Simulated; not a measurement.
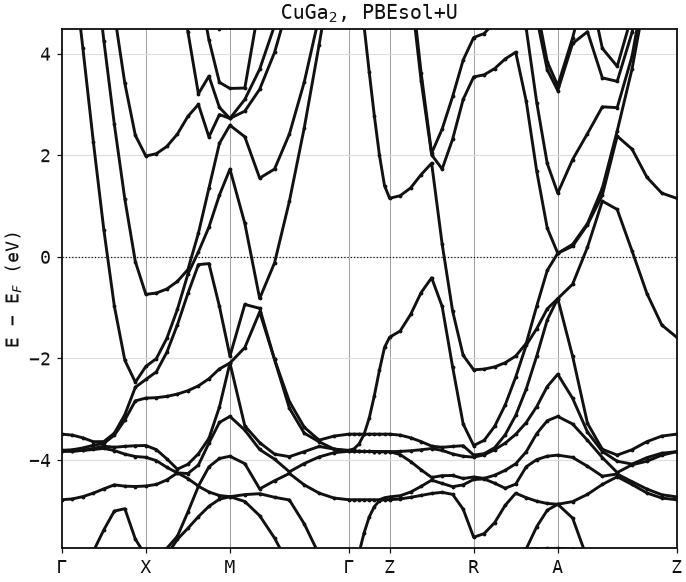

What does this figure show?

Band structure of CuGa2, space group P4/mmm, 3 atoms in the cell, volume scaled by a factor 0.96 (a = 2.792 Å, c = 5.760 Å (tetragonal axes)). Level of theory: PBEsol with D3(BJ) dispersion, Cu d U = 2 eV, all-electron LAPW, inner shells corrected to Dirac's equation, no spin polarisation, no spin-orbit coupling, 9×9×5 k mesh in the self-consistent step, Fermi-Dirac smearing of 0.1 eV. Energies are counted from the Fermi level. The path runs straight from each named point to the next.

A metal: bands cross the Fermi level along this path. At A the nearest levels lie 0.82 eV below and 0.07 eV above the Fermi level.

U is the effective U less J, on atomic orbitals that reach past the spheres. The cell is at −4 GPa in this functional. Bands are joined in order of energy, so crossings between the computed points show as kinks or gaps.

Timing: the run behind this (3 atoms in its input) took 45 s on 2 threads of Intel Xeon at 2.7 GHz, with a peak memory of 0.54 GiB. The host was shared, so the time is rough. The program was a development build.
